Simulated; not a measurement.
# The (001) face of hcp Hf (6-atom slab): surface electronic structure

Wanted: the bands by layer, the work function or ionisation potential, and valence spectra of the (001) face of hcp Hf (6-atom slab). Spin–orbit coupling is left out of the bands unless a step names it.

Calculated with an electronic-structure code; DFT, PBEsol, plane-wave PAW, scalar-relativistic; PAW set soft_1.

## Step 1: The structure

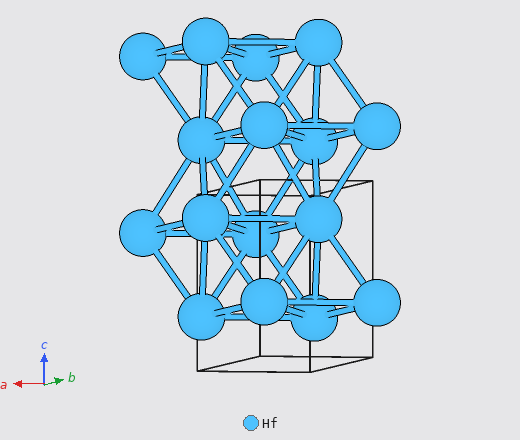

Start, viewed from a free direction; hafnium blue. 2×2×2 cells are drawn.

## Step 2: The crystal that the slab is cut from

The crystal itself, as given and without relaxation, is the reference for what the surface changes.

Contents of input.yaml:

```yaml
crystal:
  lattice:
    - [3.1967, 0.0, 0.0]
    - [-1.59835, 2.7684234083, 0.0]
    - [0.0, 0.0, 5.0578]
  atoms:
    - { symbol: Hf, position: [0.6666666667, 0.3333333333, 0.75] }
    - { symbol: Hf, position: [0.3333333333, 0.6666666667, 0.25] }
kpoints:
  mp_grid: { grid: [12, 12, 6] }
scf:
  occupations: { method: fermi_dirac, width: 0.05 }
  n_extra_bands: 4
hamiltonian:
  xc: pbesol
  pseudopotentials: { kind: paw, paw: { folder: soft_1 }, xc_functional: pbe }
output:
  forces: true
  stress: true
```

Launch:

```console
> dft run input.yaml --threads 4 --pin off --max-ram 14336MiB --backend cpu --events-out ev --progress --plain --runs-dir out
```

Numbers of over 12 decimals in the logs are rounded to 6 here.

Output:

```text
scf.n_extra_bands = 4 over 26 filled bands (N_el = 52.0): the run solves 30 bands
Engine: dft, x86_64-unknown-linux-gnu
Pseudopotentials: kind: paw
Pseudopotential: Hf, paw, valence charge 26, recommended cutoff 420 eV (normal), soft_1/Hf.paw
Functional definition: PBEsol
  exchange = pbesol_x
  correlation = pbesol_c
Crystal: 2 atoms, lattice volume = 44.761 Å³
Basis set: ecut = 420 eV, 881 PW (Γ), exchange–correlation on 48×48×72 points (8 copies of the dense FFT grid, shifted against one another)
Bands: 30, of which v1, the nominal top of the filled ones, is band 26 counted from 1 (25 counted from 0)
Symmetry: 24 space group operations
Space group: P63/mmc (ITA 194), of the structure as read, at distance tolerance 3.6e-5 Å
k-points: 76 of 864
Non-local potential: Hf, projectors of the file, l = 0: 3, l = 1: 2, l = 2: 2, l = 3: 3
PAW form: soft (Blöchl's): semilocal exchange-correlation on the pseudo side does not see the compensation charge
PAW frozen core: Hf, regenerated for the run's functional, and the local potential with it (the file was generated under x = pbe(κ = 0.804, μ = 0.219515), c = pbe(β = 0.066725))
PAW one-centre angular grid: Hf, 590 points (default); XC on 64 Gauss nodes
Initial density: superposition of atomic densities (chi_scale 0.1, normalization cell)
Initial wavefunctions: pseudopotential atomic-orbital guess
Functional: x = pbesol(κ = 0.804, μ = 0.123457), c = pbesol(β = 0.046)
SCF iter   1: F=—  HF=-31197.850197 eV  |F-HF|=—  |Δ(HF+E_count)|=         —  Δρ=3.58e-2  dr2=7.06e-1  ethr=3.10e-3  ⟨swp⟩=5.0  Hψ=7883  notcnv=0
preconditioner: auto → Kerker (q_TF=auto, 2.797 Å⁻¹)  [metal: Δε(μ)=0.004 eV  Ē_g=15.779 eV  σ=0.050 eV  W_gap=0.02  n_scr=22 (ndim 8)  ℏωp=38.5 eV  f_vac=0.000  D(μ)=1.51/eV (n_scr^D=8)]
SCF iter   2: F=—  HF=-31197.697860 eV  |F-HF|=—  |Δ(HF+E_count)|=   1.52e-1  Δρ=2.27e-2  dr2=2.80e-1  ethr=1.36e-3  ⟨swp⟩=3.0  Hψ=4677  notcnv=0
SCF iter   3: F=—  HF=-31197.638861 eV  |F-HF|=—  |Δ(HF+E_count)|=   5.90e-2  Δρ=9.15e-3  dr2=4.50e-2  ethr=5.38e-4  ⟨swp⟩=2.0  Hψ=3995  notcnv=0
SCF iter   4: F=—  HF=-31197.590289 eV  |F-HF|=—  |Δ(HF+E_count)|=   4.86e-2  Δρ=3.03e-3  dr2=2.05e-3  ethr=8.66e-5  ⟨swp⟩=2.1  Hψ=4649  notcnv=0
SCF iter   5: F=—  HF=-31197.591510 eV  |F-HF|=—  |Δ(HF+E_count)|=   1.22e-3  Δρ=7.10e-4  dr2=2.31e-4  ethr=3.94e-6  ⟨swp⟩=2.3  Hψ=3696  notcnv=0
SCF iter   6: F=—  HF=-31197.591709 eV  |F-HF|=—  |Δ(HF+E_count)|=   1.99e-4  Δρ=1.47e-4  dr2=7.97e-6  ethr=4.45e-7  ⟨swp⟩=2.1  Hψ=4286  notcnv=0
SCF iter   7: F=—  HF=-31197.591718 eV  |F-HF|=—  |Δ(HF+E_count)|=   8.83e-6  Δρ=3.42e-5  dr2=5.49e-7  ethr=1.53e-8  ⟨swp⟩=2.6  Hψ=4457  notcnv=0
SCF iter   8: F=-31197.591718 eV  HF=-31197.591718 eV  |F-HF|=1.18e-8  |Δ(HF+E_count)|=   1.13e-8  Δρ=6.82e-6  dr2=2.28e-8  ethr=1.00e-12  ⟨swp⟩=7.3  Hψ=18792  notcnv=0
SCF 1 converged in 8 iterations: F = -31197.591718 eV  dr2 = 2.28e-8
  Residual-converged pass: ⟨swp⟩=1.2  Hψ=2663  notcnv=0  max |occ|·‖R‖ = 6.1e-6 eV (tolerance 6.7e-6 eV)  dr2=2.28e-8  dr2_onsite=1.39e-8  max |Δocc| = 2.2e-13
  greatest PAW one-centre occupation: 0.998 electrons in one spin orbital (limit 2), on the Hf atom at site 1 (counted from 0), in its partial waves of l = 0
SCF converged after 8 iterations
Free energy (F): -31197.591718 eV
Harris-Foulkes:  -31197.591718 eV  (|F-HF|=1.18e-8)
Internal energy: -31197.577788 eV  (E = F + TS)
E sigma→0 (E₀):  -31197.584753 eV
Entropy (-TS):   -0.013930 eV (-6.965 meV/atom)
Fermi energy:    18.002335 eV
--- Per-component energies (eV) ---
  E_band       = -26.021388
  E_kinetic    = 817.939448
  E_local      = -12642.797087  (includes V_loc(G=0)·N_el)
  E_nonlocal   = 129.284382
  E_hartree    = 6149.675203
  E_xc         = -528.811787
  E_vxc        = -508.621514  (∫ρ·V_xc dr)
  E_paw        = -15150.650023  (= ΣΔE_a)
  E_vpaw       = -121.167287  (= ΣTr[D̂ρ^β])
  E_aug_tail   = 0.000191  (compensation charges beyond the density's cutoff)
  E_ewald      = -9974.720229
  E_core_change = 2.502112  (= ΣΔE_core)
  E_smearing   = -0.013930  (= −TS)
  E_closure    = 0.000000  (closes the sum)
  Σ components = -31197.591718   (vs F -31197.591718, Δ=0.00e0)
--- Forces (eV/Å), atoms counted from 1 ---
  atom   1  Hf     0.00000000     0.00000000     0.00000000
  atom   2  Hf    -0.00000000    -0.00000000    -0.00000000
  max |Σ_I F_I| component: 3.70e-17 eV/Å
--- Stress (GPa, compression-positive) ---
       -3.743205       0.000000      -0.000000
       -0.000000      -3.743205      -0.000000
       -0.000000      -0.000000      -3.660245
  P = ⅓ Tr σ = -3.7156 GPa (-37.156 kbar)
```

Run time: 2.2 s. Hardware: 4 threads of Intel Xeon at 2.70GHz, shared host; peak memory 0.42 GiB; 6.8 s of CPU time.

In the SCF lines HF is the Harris–Foulkes energy and dr2 the Hartree energy of the density residual, in eV; the loop may stop once dr2 is under the threshold and the program's other checks hold. Hψ counts applications of the Hamiltonian.

This step gave:

| Item | Value |
| --- | --- |
| free energy | -31197.5917 eV |
| energy at zero smearing | -31197.5848 eV |
| smearing term TS | 0.01393 eV |
| Fermi energy | 18.00 eV |
| symmetry operations | 24 |
| pressure | -3.716 GPa |

At this lattice the functional leaves a pressure of -3.7 GPa, which narrows the bands against the functional's own equilibrium.

The run ends at a pressure of -3.72 GPa.

## Step 3: Relaxation

System of this step: Hf. The cell holds 6 atoms: 6 Hf. Its edges and angles: a = 3.197 Å, b = 3.197 Å, c = 26.645 Å, α = 90.0°, β = 90.0°, γ = 120.0°. It derives from Hf. How the cell was made: stoichiometric; both faces alike. Regions: L1, 1 atom (1 Hf); L2, 1 atom (1 Hf); L3, 1 atom (1 Hf); mid, 1 atom (1 Hf); rest, 2 atoms (2 Hf). Vacuum lies along c.

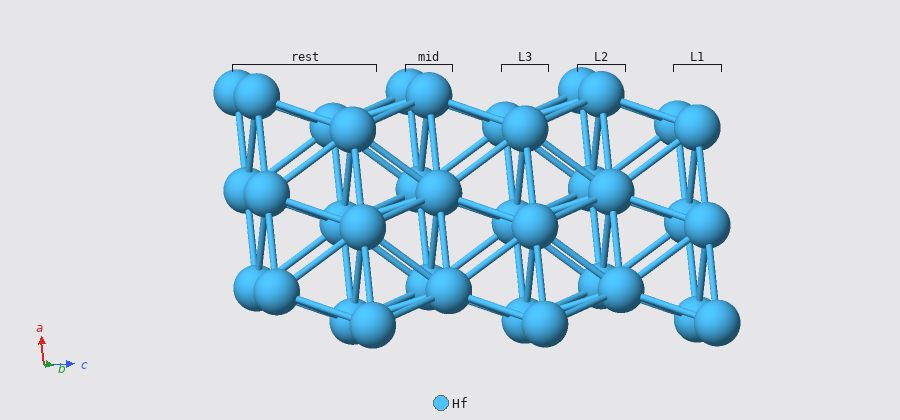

The cell of this step (hafnium blue). 3×2×1 cells are drawn.

Levels and vacuum steps follow bond lengths, so the atoms are relaxed first. 2 atoms are held to stand for the bulk.

Contents of input.yaml:

```yaml
crystal:
  lattice:
    - [3.1967, 0.0, 0.0]
    - [-1.59835, 2.7684234083, 0.0]
    - [0.0, 0.0, 26.6445]
  atoms:
    - { symbol: Hf, position: [0.333333333, 0.666666667, 0.737281615] }
    - { symbol: Hf, position: [0.666666667, 0.333333333, 0.642368969] }
    - { symbol: Hf, position: [0.333333333, 0.666666667, 0.547456323] }
    - { symbol: Hf, position: [0.666666667, 0.333333333, 0.452543677] }
    - { symbol: Hf, position: [0.333333333, 0.666666667, 0.357631031] }
    - { symbol: Hf, position: [0.666666667, 0.333333333, 0.262718385] }
kpoints:
  mp_grid: { grid: [12, 12, 1] }
scf:
  occupations: { method: fermi_dirac, width: 0.05 }
  n_extra_bands: 8
hamiltonian:
  xc: pbesol
  pseudopotentials: { kind: paw, paw: { folder: soft_1 }, xc_functional: pbe }
output:
  forces: true
  write_potential: true
  volumetric_format: []
relax:
  f_tol: 0.03
  max_steps: 45
  constraints: [{ sites: [2, 3] }]
```

Output:

```text
[...]
Crystal: 6 atoms, lattice volume = 235.799 Å³
Basis set: ecut = 420 eV, 4661 PW (Γ), exchange–correlation on 48×48×360 points (8 copies of the dense FFT grid, shifted against one another)
Bands: 86, of which v1, the nominal top of the filled ones, is band 78 counted from 1 (77 counted from 0)
Symmetry: 12 space group operations
[...]
k-points: 19 of 144
[...]
SCF iter   1: F=—  HF=-93593.396943 eV  |F-HF|=—  |Δ(HF+E_count)|=         —  Δρ=3.60e-2  dr2=7.21e1  ethr=3.10e-3  ⟨swp⟩=5.8  Hψ=5229  notcnv=0
[...]
SCF iter   9: F=-93590.524754 eV  HF=-93590.524766 eV  |F-HF|=1.14e-5  |Δ(HF+E_count)|=   3.49e-7  Δρ=2.50e-5  dr2=1.38e-5  ethr=1.00e-12  ⟨swp⟩=14.6  Hψ=27634  notcnv=2
WARN: eigensolver did not converge (k=0): 2 band(s) unlocked after 100 sweeps at occupation × residual norm < 1.00e-8 eV (lowest unlocked band 70, counted from 0, weighed at 2.000 electrons; max residual 1.71e-4 eV among the unlocked bands, 1.71e-4 eV over every band, not weighted by occupation; other slots of this pass that fall short are told together in one closing line; warning suppressed for the rest of this close's residual-converged pass)
SCF 1 converged in 9 iterations: F = -93590.524754 eV  dr2 = 1.38e-5
[...]
relax step   1: F+E_penalty+E_count = -93590.52475425 eV  Δ(F+E_penalty+E_count) = +0.000e0 eV  max|allowed force component| = 8.368e-1 eV/Å  Δτ_max = 0.0000 Å  (9 SCF iters, dr2 threshold 2.25e-5 eV, accepted)
[...]
iter 1 solved again at ethr=1.13e-3 eV; its pass at ethr=3.10e-3 eV (dr2=1.76e0 eV) is discarded
[...]
SCF iter   7: F=-93590.672246 eV  HF=-93590.672250 eV  |F-HF|=4.20e-6  |Δ(HF+E_count)|=   1.45e-5  Δρ=4.26e-5  dr2=1.19e-5  ethr=2.81e-8  ⟨swp⟩=21.1  Hψ=28254  notcnv=0
SCF 2 converged in 7 iterations: F = -93590.672246 eV  dr2 = 1.19e-5
[...]
relax step   2: F+E_penalty+E_count = -93590.67224576 eV  Δ(F+E_penalty+E_count) = -1.475e-1 eV  max|allowed force component| = 6.288e-1 eV/Å  Δτ_max = 0.1946 Å  (7 SCF iters, dr2 threshold 4.38e-5 eV, accepted)
SCF iter   1: F=—  HF=-93590.757948 eV  |F-HF|=—  |Δ(HF+E_count)|=         —  Δρ=4.97e-3  dr2=1.14e0  ethr=1.67e-3  ⟨swp⟩=4.0  Hψ=2797  notcnv=0
[...]
SCF iter   6: F=-93590.712730 eV  HF=-93590.712736 eV  |F-HF|=6.50e-6  |Δ(HF+E_count)|=   2.71e-5  Δρ=4.00e-5  dr2=1.56e-5  ethr=1.58e-8  ⟨swp⟩=22.1  Hψ=31129  notcnv=0
SCF 3 converged in 6 iterations: F = -93590.712730 eV  dr2 = 1.56e-5
relax step   3: F+E_penalty+E_count = -93590.71272975 eV  Δ(F+E_penalty+E_count) = -4.048e-2 eV  max|allowed force component| = 1.295e-1 eV/Å  Δτ_max = 0.0784 Å  (6 SCF iters, dr2 threshold 2.47e-5 eV, accepted)
[...]
relax step   4: F+E_penalty+E_count = -93590.71492206 eV  Δ(F+E_penalty+E_count) = -2.192e-3 eV  max|allowed force component| = 9.213e-3 eV/Å  Δτ_max = 0.0128 Å  (6 SCF iters, dr2 threshold 1.05e-6 eV, accepted)
[...]
SCF iter   2: F=-93590.714922 eV  HF=-93590.714922 eV  |F-HF|=1.15e-7  |Δ(HF+E_count)|=   5.48e-6  Δρ=4.63e-6  dr2=6.08e-8  ethr=6.41e-11  ⟨swp⟩=16.6  Hψ=21387  notcnv=0
SCF 5 converged in 2 iterations: F = -93590.714922 eV  dr2 = 6.08e-8
relax step   5: F+E_penalty+E_count = -93590.71492219 eV  Δ(F+E_penalty+E_count) = -1.332e-7 eV  max|allowed force component| = 9.381e-3 eV/Å  Δτ_max = 0.0000 Å  (2 SCF iters, accepted)
NSCF: frozen V_eff on 19 k-points
the band table was solved once a step of the walk had ended and its energy, with any forces and stress, was formed, with the checks that follow a solve (7721 applications of the Hamiltonian). They found nothing against the state; the energy, forces and stress were not computed again (output.eigenvalues in the input reference)
WARN: The output density's exchange-correlation potential varies sharply where the density is thin. Do not read a vacuum level from v_tot or v_xc, or from such a field of the output density. On a cell that repeats whose density bears no net charge and no dipole along the vacuum's axis use v_es (v_loc + v_h of the components); under efield.dipole_correction with no amplitude use v_es + v_field, which holds any externa [...]
SCF converged after 2 iterations
Free energy (F): -93590.714922 eV
[...]
Internal energy: -93590.659130 eV  (E = F + TS)
E sigma→0 (E₀):  -93590.687026 eV
Entropy (-TS):   -0.055792 eV (-9.299 meV/atom)
Fermi energy:    8.411933 eV
[...]
--- Forces (eV/Å), atoms counted from 1 ---
  atom   1  Hf     0.00000000    -0.00000000     0.00938112
  atom   2  Hf     0.00000000     0.00000000    -0.00786551
  atom   3  Hf     0.00000000    -0.00000000    -0.31092089
  atom   4  Hf     0.00000000     0.00000000     0.31092089
  atom   5  Hf     0.00000000    -0.00000000     0.00786551
  atom   6  Hf     0.00000000     0.00000000    -0.00938112
  max |Σ_I F_I| component: 3.47e-18 eV/Å
--- Band table (eV; the first three rows and the last of 19) ---
  k-point 0: bands = [... 74 lower, 8.8595, 8.8644, 9.3273, 9.3662, 9.3662, 9.3693, 9.3693, 9.4928, ... 4 higher]
  k-point 1: bands = [... 74 lower, 8.6227, 8.7443, 8.9307, 9.1526, 9.1703, 9.4515, 9.5019, 9.5392, ... 4 higher]
  k-point 2: bands = [... 74 lower, 8.1126, 8.2530, 8.5257, 8.6399, 8.6935, 9.1436, 9.4076, 9.6420, ... 4 higher]
  k-point 18: bands = [... 74 lower, 7.0404, 7.2730, 7.2730, 8.3579, 8.3579, 8.5761, 8.5761, 8.6135, ... 4 higher]
--- Relaxed structure (5 steps of the walk, 5 accepted, 0 SCFs on fresh bases) ---
  F+E_penalty+E_count = -93590.71492219 eV   max|allowed force component| = 9.381e-3 eV/Å
  atoms:
    - { symbol: Hf, position: [0.333333, 0.666667, 0.730152] }
    - { symbol: Hf, position: [0.666667, 0.333333, 0.642769] }
    - { symbol: Hf, position: [0.333333, 0.666667, 0.547456323] }
    - { symbol: Hf, position: [0.666667, 0.333333, 0.452543677] }
    - { symbol: Hf, position: [0.333333, 0.666667, 0.357231] }
    - { symbol: Hf, position: [0.666667, 0.333333, 0.269848] }
```

Wall time 34 s (4 threads); peak memory 0.95 GiB; 2.1 min of CPU time.

The steps of the relaxation:

```csv
step,energy less that of the first step (eV),largest force component (eV/Å)
1,0.0000,0.8368
2,-0.1475,0.6288
3,-0.1880,0.1295
4,-0.1902,0.0092
5,-0.1902,0.0094
```

Forces are held to the 12 operations that the run works with; a distortion that breaks them can't arise in this run.

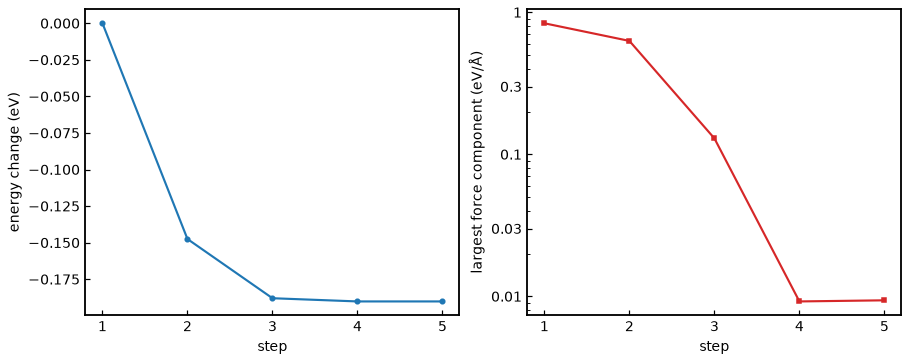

Energy and largest force along the relaxation.

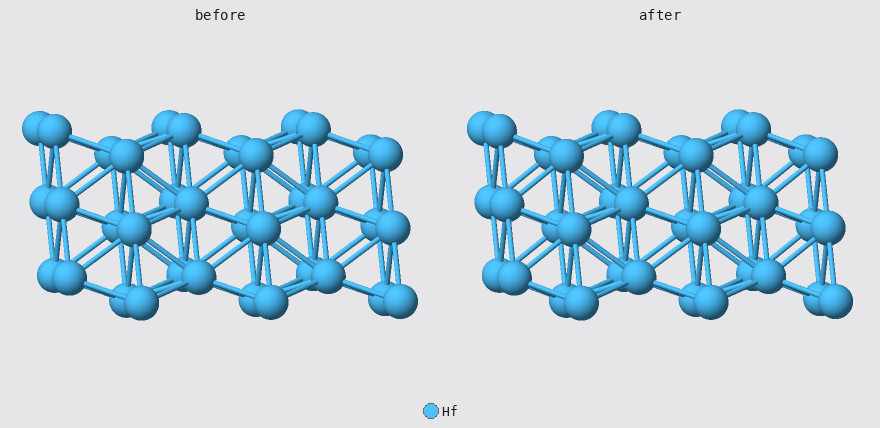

The structure before and after the relaxation, drawn at the same scale.

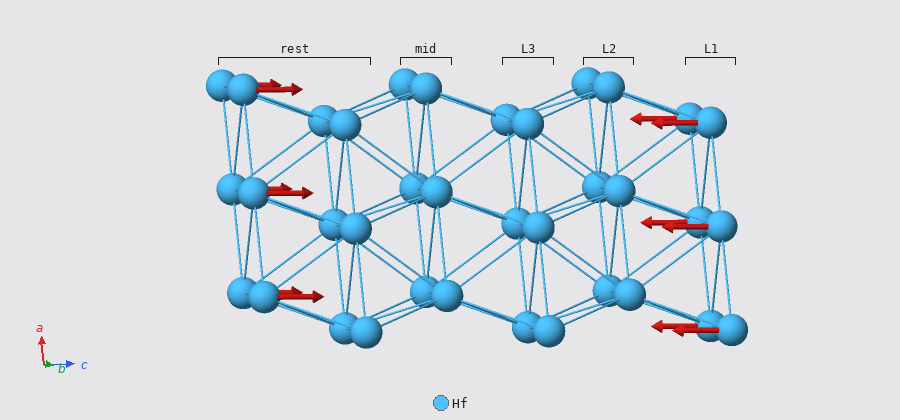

Displacements in the relaxation, exaggerated; the longest in the cell stands for 0.19 Å. 3×2×1 cells are drawn.

The atoms that moved most (Å):

| atom | dx | dy | dz | length |
| --- | --- | --- | --- | --- |
| Hf6 | 0.000 | 0.000 | 0.190 | 0.190 |
| Hf1 | 0.000 | 0.000 | -0.190 | 0.190 |
| Hf5 | 0.000 | 0.000 | -0.011 | 0.011 |
| Hf2 | 0.000 | 0.000 | 0.011 | 0.011 |

The relaxed structure:

```xyz
6
Lattice="3.1967 0.0000 0.0000 -1.5984 2.7684 0.0000 0.0000 0.0000 26.6445" Properties=species:S:1:pos:R:3
Hf    0.0000    1.8456   19.4545
Hf    1.5984    0.9228   17.1263
Hf    0.0000    1.8456   14.5867
Hf    1.5984    0.9228   12.0578
Hf    0.0000    1.8456    9.5182
Hf    1.5984    0.9228    7.1900
```

This step gave:

```yaml
free_energy: -93590.7149 eV
energy_at_zero_smearing: -93590.6870 eV
smearing_term_ts: 0.05579 eV
fermi_energy: 8.412 eV
symmetry_operations: 12
work_function_upper_face: 4.413 eV
work_function_lower_face: 4.413 eV
```

The relaxation ends 32 meV an atom lower, with a largest force component of 0.0094 eV/Å on the free atoms.

(Continued in part 2 of 3.)

[Logs are printed without paths, hosts, clocks, repeated set-up lines and the standing remarks that a program may print on its own settings, such as how far it seeks lower states.]

[Hosts, paths, dates, database ids (printed as entryN), source tags and the programs' standing remarks are cut or masked in the printed files.]

[Maps of the electrostatic potential energy from the program leave out the sawtooth potential of an applied field or a dipole correction, so their vacuum need not be flat; work functions include it.]
